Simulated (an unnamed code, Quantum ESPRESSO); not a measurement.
## RbCaH3 (Pm-3m): what goes wrong in a phonon run

Aim: a sound run on RbCaH3 (Pm-3m), then inputs with one fault each.

Program: Quantum ESPRESSO 7.5. Level of theory: DFT LDA, scalar-relativistic, plane waves, JTH PAW pseudopotentials. Results are calculated unless marked as measured.

### Step 1. Starting point

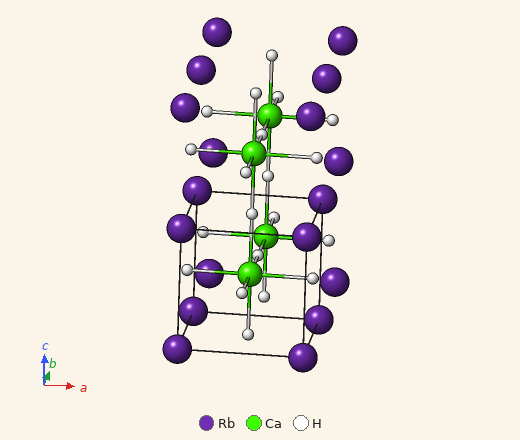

Start, viewed slightly off an axis; rubidium purple, calcium green, hydrogen white. 1×2×2 cells are drawn. Some periodic images of atoms are drawn too.

Coordinates:

```cif
data_structure
_symmetry_space_group_name_H-M 'Pm-3m'
_symmetry_Int_Tables_number 221
_cell_length_a 4.3999
_cell_length_b 4.3999
_cell_length_c 4.3999
_cell_angle_alpha 90.000
_cell_angle_beta 90.000
_cell_angle_gamma 90.000
_cell_volume 85.18
loop_
_atom_site_label
_atom_site_type_symbol
_atom_site_symmetry_multiplicity
_atom_site_Wyckoff_symbol
_atom_site_fract_x
_atom_site_fract_y
_atom_site_fract_z
_atom_site_occupancy
Rb1 Rb 1 a 0.00000 0.00000 0.00000 1
Ca1 Ca 1 b 0.50000 0.50000 0.50000 1
H1 H 3 c 0.00000 0.50000 0.50000 1
```

### Step 2. Self-consistent run for the response

Perturbation theory inherits every error of the wavefunctions, so the threshold is set near the limit of the arithmetic. With a gap, occupations are fixed, which also allows the response to an electric field.

Contents of scf.in:

```
&control
   calculation = 'scf'
   prefix = 'x'
   outdir = './tmp'
   pseudo_dir = './pseudo'
   tprnfor = .true.
   tstress = .true.
/
&system
   ibrav = 1
   celldm(1) = 8.31463207
   nat = 5
   ntyp = 3
   ecutwfc = 40.0
   ecutrho = 200.0
   occupations = 'fixed'
   nbnd = 13
/
&electrons
   conv_thr = 1.0d-12
   mixing_beta = 0.7
   electron_maxstep = 100
/
ATOMIC_SPECIES
 Rb     85.4678  Rb.upf
 Ca     40.0780  Ca.upf
 H       1.0080  H.upf
ATOMIC_POSITIONS crystal
 Rb     0.000000000   0.000000000   0.000000000
 Ca     0.500000000   0.500000000   0.500000000
 H      0.000000000   0.500000000   0.500000000
 H      0.500000000   0.000000000   0.500000000
 H      0.500000000   0.500000000   0.000000000
K_POINTS automatic
 4 4 4 0 0 0
```

Command:

```sh
OMP_NUM_THREADS=1 mpirun -n 4 pw.x -nk 4 -in scf.in > scf.out
```

What it wrote:

```text
[banners, grids, parts of the stress and lines that vanish by symmetry left out]
Program PWSCF v.7.5
     file Rb.upf: wavefunction(s)  4S 5S 4P 0P 0D renormalized
     file Ca.upf: wavefunction(s)  4S 3P 0P 3D 0D renormalized
[...]
kinetic-energy cutoff     =      40.0000  Ry
     charge density cutoff     =     200.0000  Ry
     scf convergence threshold =      1.0E-12
[...]
Exchange-correlation= SLA PW NOGX NOGC
                           (   1   4   0   0   0   0   0)
[...]
48 Sym. Ops., with inversion, found
[...]
number of k points=    10
[...]
End of self-consistent calculation
[...]
highest occupied, lowest unoccupied level (ev):     2.6279    5.4674
!    total energy              =    -366.48775591 Ry
[...]
convergence has been achieved in  12 iterations
[...]
atom    1 type  1   force =     0.00000000    0.00000000    0.00000000
     atom    2 type  2   force =     0.00000000    0.00000000    0.00000000
     atom    3 type  3   force =     0.00000000    0.00000000    0.00000000
     atom    4 type  3   force =     0.00000000    0.00000000    0.00000000
     atom    5 type  3   force =     0.00000000    0.00000000    0.00000000
     Total force =     0.000000     Total SCF correction =     0.000000
[...]
total   stress  (Ry/bohr**3)                   (kbar)     P=       -0.61
[...]
XML data file, charge density, pseudopotentials, collected wavefunctions

   JOB DONE.
```

Wall time 4.8 s (4 MPI ranks of Arm Neoverse V2, shared host); 18 s of CPU time.

Read from the output:

```yaml
volume_per_atom: 17.04 Å³
pressure: -0.061 GPa
gap_on_the_k_mesh: 2.839 eV
```

The cell stands at -0.061 GPa, close enough for phonons.

### Step 3. Linear response at Γ

At q = 0 one unit cell holds all displacements; symmetry groups them into irreducible representations that are solved one by one. The response to a field gives ε∞ and the Born charges, which polar modes need.

Contents of ph.in:

```
phonons
&inputph
   prefix = 'x'
   outdir = './tmp'
   fildyn = 'g.dyn'
   tr2_ph = 1.0d-18
   epsil = .true.
/
0.000000000 0.000000000 0.000000000
```

Command:

```sh
OMP_NUM_THREADS=1 mpirun -n 4 ph.x -nk 4 -in ph.in > ph.out
```

What it wrote:

```text
[banners, grids, parts of the stress and lines that vanish by symmetry left out]
[banner, memory and clock lines left out]
Program PHONON v.7.5

     ./tmp/x.save/

     file Rb.upf: wavefunction(s)  4S 5S 4P 0P 0D renormalized
     file Ca.upf: wavefunction(s)  4S 3P 0P 3D 0D renormalized
     file H.upf: wavefunction(s)  1S 0S 0P renormalized

     IMPORTANT: XC functional enforced from input :
     Exchange-correlation= PW
                           (   1   4   0   0   0   0   0)
     Any further DFT definition will be discarded
     Please, verify this is what you really want

     G-vector sticks info

     Check: negative core charge=   -0.000005

     negative rho (up, down):  9.985E-05 0.000E+00
     Reading collected, re-writing distributed wavefunctions in ./tmp/

     Number and degeneracy of irreps per q-point
       N         xq(1)         xq(2)         xq(3)   N irreps
       1   0.000000000   0.000000000   0.000000000       5
        3   3   3   3   3

     Calculation of q =    0.0000000   0.0000000   0.0000000

     phonons

     bravais-lattice index     =            1
     lattice parameter (alat)  =       8.3146  a.u.
     unit-cell volume          =     574.8163 (a.u.)^3
     number of atoms/cell      =            5
     number of atomic types    =            3
     kinetic-energy cut-off    =      40.0000  Ry
     charge density cut-off    =     200.0000  Ry
     convergence threshold     =      1.0E-18
     beta                      =       0.7000
     number of iterations used =            4
     Exchange-correlation= PW
                           (   1   4   0   0   0   0   0)

     celldm(1)=    8.31463  celldm(2)=    0.00000  celldm(3)=    0.00000
     celldm(4)=    0.00000  celldm(5)=    0.00000  celldm(6)=    0.00000

     crystal axes: (cart. coord. in units of alat)
               a(1) = (  1.0000  0.0000  0.0000 )
               a(2) = (  0.0000  1.0000  0.0000 )
               a(3) = (  0.0000  0.0000  1.0000 )

     reciprocal axes: (cart. coord. in units 2 pi/alat)
               b(1) = (  1.0000  0.0000  0.0000 )
               b(2) = (  0.0000  1.0000  0.0000 )
               b(3) = (  0.0000  0.0000  1.0000 )

     Atoms inside the unit cell:

     Cartesian axes

     site n.  atom      mass           positions (alat units)
        1  Rb     85.4678   tau(    1) = (    0.00000    0.00000    0.00000  )
        2  Ca     40.0780   tau(    2) = (    0.50000    0.50000    0.50000  )
        3  H       1.0080   tau(    3) = (    0.00000    0.50000    0.50000  )
        4  H       1.0080   tau(    4) = (    0.50000    0.00000    0.50000  )
        5  H       1.0080   tau(    5) = (    0.50000    0.50000    0.00000  )

     Computing dynamical matrix for
                    q = (   0.0000000   0.0000000   0.0000000 )

     49 Sym.Ops. (with q -> -q+G )

     G cutoff =  350.2324  (  27609 G-vectors)     FFT grid: ( 40, 40, 40)
     G cutoff =  280.1859  (  19597 G-vectors)  smooth grid: ( 36, 36, 36)
     number of k points=    10
                       cart. coord. in units 2pi/alat
        k(    1) = (   0.0000000   0.0000000   0.0000000), wk =   0.0312500
        k(    2) = (   0.0000000   0.0000000   0.2500000), wk =   0.1875000
        k(    3) = (   0.0000000   0.0000000  -0.5000000), wk =   0.0937500
        [... further k-points left out ...]

     PseudoPot. # 1 for Rb read from file:
     ./pseudo/Rb.upf
     Pseudo is Projector augmented-wave + core cor, Zval =  9.0
     Shape of augmentation charge: BESSEL

     PseudoPot. # 2 for Ca read from file:
     ./pseudo/Ca.upf
     Pseudo is Projector augmented-wave + core cor, Zval = 10.0
     Shape of augmentation charge: SINC**2

     PseudoPot. # 3 for H  read from file:
     ./pseudo/H.upf
     Pseudo is Projector augmented-wave + core cor, Zval =  1.0
     Shape of augmentation charge: SINC**2

     Mode symmetry, O_h (m-3m)  point group:

     Electric field:
     Dielectric constant
     Born effective charges as d Force / d E

     Atomic displacements:
     There are    5 irreducible representations

     Representation     1      3 modes -  To be done

     Representation     2      3 modes -  To be done

     Representation     3      3 modes -  To be done

     Representation     4      3 modes -  To be done

     Representation     5      3 modes -  To be done

     Alpha used in Ewald sum =   1.9000

     negative rho (up, down):  9.985E-05 0.000E+00

     Electric Fields Calculation

      thresh= 1.000E-02 alpha_mix =  0.700 |ddv_scf|^2 =  4.043E-08

      [... iterations left out ...]
      thresh= 1.830E-10 alpha_mix =  0.700 |ddv_scf|^2 =  1.437E-20

     End of electric fields calculation

          Dielectric constant in cartesian axis

          (       3.460457769       0.000000000       0.000000000 )
          (       0.000000000       3.460457769       0.000000000 )
          (       0.000000000       0.000000000       3.460457769 )

          Effective charges (d Force / dE) in cartesian axis without acoustic sum rule applied (asr)

           atom    1  Rb    Mean Z*:        1.08361
      Ex  (        1.08361        0.00000        0.00000 )
      Ey  (        0.00000        1.08361        0.00000 )
      Ez  (        0.00000        0.00000        1.08361 )
           atom    2  Ca    Mean Z*:        1.74071
      Ex  (        1.74071        0.00000        0.00000 )
      Ey  (        0.00000        1.74071        0.00000 )
      Ez  (        0.00000        0.00000        1.74071 )
           atom    3  H     Mean Z*:       -0.94345
      Ex  (       -1.07147        0.00000        0.00000 )
      Ey  (        0.00000       -0.87945        0.00000 )
      Ez  (        0.00000        0.00000       -0.87945 )
           atom    4  H     Mean Z*:       -0.94345
      Ex  (       -0.87945        0.00000        0.00000 )
      Ey  (        0.00000       -1.07147        0.00000 )
      Ez  (        0.00000        0.00000       -0.87945 )
           atom    5  H     Mean Z*:       -0.94345
      Ex  (       -0.87945        0.00000        0.00000 )
      Ey  (        0.00000       -0.87945        0.00000 )
      Ez  (        0.00000        0.00000       -1.07147 )

          Effective charges Sum: Mean:       -0.00604
             -0.00604        0.00000        0.00000
              0.00000       -0.00604        0.00000
              0.00000        0.00000       -0.00604

          Effective charges (d Force / dE) in cartesian axis with asr applied:
           atom    1  Rb    Mean Z*:        1.08482
      E*x (        1.08482        0.00000        0.00000 )
      E*y (        0.00000        1.08482        0.00000 )
      E*z (        0.00000        0.00000        1.08482 )
           atom    2  Ca    Mean Z*:        1.74192
      E*x (        1.74192        0.00000        0.00000 )
      E*y (        0.00000        1.74192        0.00000 )
      E*z (        0.00000        0.00000        1.74192 )
           atom    3  H     Mean Z*:       -0.94225
      E*x (       -1.07026        0.00000        0.00000 )
      E*y (        0.00000       -0.87824        0.00000 )
      E*z (        0.00000        0.00000       -0.87824 )
           atom    4  H     Mean Z*:       -0.94225
      E*x (       -0.87824        0.00000        0.00000 )
      E*y (        0.00000       -1.07026        0.00000 )
      E*z (        0.00000        0.00000       -0.87824 )
           atom    5  H     Mean Z*:       -0.94225
      E*x (       -0.87824        0.00000        0.00000 )
      E*y (        0.00000       -0.87824        0.00000 )
      E*z (        0.00000        0.00000       -1.07026 )

     Representation #   1 modes #   1   2   3

     Self-consistent Calculation

      thresh= 1.000E-02 alpha_mix =  0.700 |ddv_scf|^2 =  1.004E-08

      [... iterations left out ...]
      thresh= 1.403E-10 alpha_mix =  0.700 |ddv_scf|^2 =  9.821E-20

     End of self-consistent calculation

     Convergence has been achieved

     Representation #   2 modes #   4   5   6

     Self-consistent Calculation

      thresh= 1.000E-02 alpha_mix =  0.700 |ddv_scf|^2 =  1.134E-06

      [... iterations left out ...]
      thresh= 3.557E-10 alpha_mix =  0.700 |ddv_scf|^2 =  6.903E-19

     End of self-consistent calculation

     Convergence has been achieved

     Representation #   3 modes #   7   8   9

     Self-consistent Calculation

      thresh= 1.000E-02 alpha_mix =  0.700 |ddv_scf|^2 =  4.343E-07

      [... iterations left out ...]
      thresh= 3.064E-10 alpha_mix =  0.700 |ddv_scf|^2 =  5.339E-19

     End of self-consistent calculation

     Convergence has been achieved

     Representation #   4 modes #  10  11  12

     Self-consistent Calculation

      thresh= 1.000E-02 alpha_mix =  0.700 |ddv_scf|^2 =  1.125E-08

      [... iterations left out ...]
      thresh= 1.156E-10 alpha_mix =  0.700 |ddv_scf|^2 =  1.088E-19

     End of self-consistent calculation

     Convergence has been achieved

     Representation #   5 modes #  13  14  15

     Self-consistent Calculation

      thresh= 1.000E-02 alpha_mix =  0.700 |ddv_scf|^2 =  2.084E-09

      [... iterations left out ...]
      thresh= 2.802E-10 alpha_mix =  0.700 |ddv_scf|^2 =  4.910E-20

     End of self-consistent calculation

     Convergence has been achieved

     Number of q in the star =    1
     List of q in the star:
          1   0.000000000   0.000000000   0.000000000

          Dielectric constant in cartesian axis

          (       3.460457769       0.000000000       0.000000000 )
          (       0.000000000       3.460457769       0.000000000 )
          (       0.000000000       0.000000000       3.460457769 )

          Effective charges (d Force / dE) in cartesian axis without acoustic sum rule applied (asr)

           atom    1  Rb    Mean Z*:        1.08361
      Ex  (        1.08361        0.00000        0.00000 )
      Ey  (        0.00000        1.08361        0.00000 )
      Ez  (        0.00000        0.00000        1.08361 )
           atom    2  Ca    Mean Z*:        1.74071
      Ex  (        1.74071        0.00000        0.00000 )
      Ey  (        0.00000        1.74071        0.00000 )
      Ez  (        0.00000        0.00000        1.74071 )
           atom    3  H     Mean Z*:       -0.94345
      Ex  (       -1.07147        0.00000        0.00000 )
      Ey  (        0.00000       -0.87945        0.00000 )
      Ez  (        0.00000        0.00000       -0.87945 )
           atom    4  H     Mean Z*:       -0.94345
      Ex  (       -0.87945        0.00000        0.00000 )
      Ey  (        0.00000       -1.07147        0.00000 )
      Ez  (        0.00000        0.00000       -0.87945 )
           atom    5  H     Mean Z*:       -0.94345
      Ex  (       -0.87945        0.00000        0.00000 )
      Ey  (        0.00000       -0.87945        0.00000 )
      Ez  (        0.00000        0.00000       -1.07147 )

          Effective charges Sum: Mean:       -0.00604
             -0.00604        0.00000        0.00000
              0.00000       -0.00604        0.00000
              0.00000        0.00000       -0.00604

          Effective charges (d Force / dE) in cartesian axis with asr applied:
           atom    1  Rb    Mean Z*:        1.08482
      E*x (        1.08482        0.00000        0.00000 )
      E*y (        0.00000        1.08482        0.00000 )
      E*z (        0.00000        0.00000        1.08482 )
           atom    2  Ca    Mean Z*:        1.74192
      E*x (        1.74192        0.00000        0.00000 )
      E*y (        0.00000        1.74192        0.00000 )
      E*z (        0.00000        0.00000        1.74192 )
           atom    3  H     Mean Z*:       -0.94225
      E*x (       -1.07026        0.00000        0.00000 )
      E*y (        0.00000       -0.87824        0.00000 )
      E*z (        0.00000        0.00000       -0.87824 )
           atom    4  H     Mean Z*:       -0.94225
      E*x (       -0.87824        0.00000        0.00000 )
      E*y (        0.00000       -1.07026        0.00000 )
      E*z (        0.00000        0.00000       -0.87824 )
           atom    5  H     Mean Z*:       -0.94225
      E*x (       -0.87824        0.00000        0.00000 )
      E*y (        0.00000       -0.87824        0.00000 )
      E*z (        0.00000        0.00000       -1.07026 )

     Diagonalizing the dynamical matrix

     q = (    0.000000000   0.000000000   0.000000000 )

 **************************************************************************
     freq (    1) =       0.071116 [THz] =       2.372190 [cm-1]
     freq (    2) =       0.071116 [THz] =       2.372190 [cm-1]
     freq (    3) =       0.071116 [THz] =       2.372190 [cm-1]
     freq (    4) =       3.290444 [THz] =     109.757390 [cm-1]
     freq (    5) =       3.290444 [THz] =     109.757390 [cm-1]
     freq (    6) =       3.290444 [THz] =     109.757390 [cm-1]
     freq (    7) =      10.653145 [THz] =     355.350655 [cm-1]
     freq (    8) =      10.653145 [THz] =     355.350655 [cm-1]
     freq (    9) =      10.653145 [THz] =     355.350655 [cm-1]
     freq (   10) =      12.318536 [THz] =     410.902147 [cm-1]
     freq (   11) =      12.318536 [THz] =     410.902147 [cm-1]
     freq (   12) =      12.318536 [THz] =     410.902147 [cm-1]
     freq (   13) =      36.091135 [THz] =    1203.870693 [cm-1]
     freq (   14) =      36.091135 [THz] =    1203.870693 [cm-1]
     freq (   15) =      36.091135 [THz] =    1203.870693 [cm-1]
 **************************************************************************

     Mode symmetry, O_h (m-3m)  point group:

     freq (   1-   3) =          2.4  [cm-1]   --> T_1u G_15  G_4- I
     freq (   4-   6) =        109.8  [cm-1]   --> T_1u G_15  G_4- I
     freq (   7-   9) =        355.4  [cm-1]   --> T_2u G_25  G_5-
     freq (  10-  12) =        410.9  [cm-1]   --> T_1u G_15  G_4- I
     freq (  13-  15) =       1203.9  [cm-1]   --> T_1u G_15  G_4- I
```

Elapsed: 2 min, on 4 MPI ranks; 7.8 min of CPU time.

Read from the output:

* miss of the charge sum rule: 0.006050 e
* largest acoustic frequency at the zone centre before the sum rule: 2.37 cm⁻¹
* highest optical zone-centre mode (no LO-TO term): 1204 cm⁻¹
* lowest optical zone-centre mode: 109.8 cm⁻¹
* mean high-frequency dielectric constant: 3.461
* largest Born charge in size (third of the trace): 1.741 e

[end of part 1 of 2]

[Host names and launcher messages were left out of these logs when they were recorded.]

[Logs are printed without paths, hosts, clocks, repeated set-up lines and the standing remarks that a program may print on its own settings, such as how far it seeks lower states.]

[Hosts, paths, dates, database ids (printed as entryN), source tags and the programs' standing remarks are cut or masked in the printed files.]
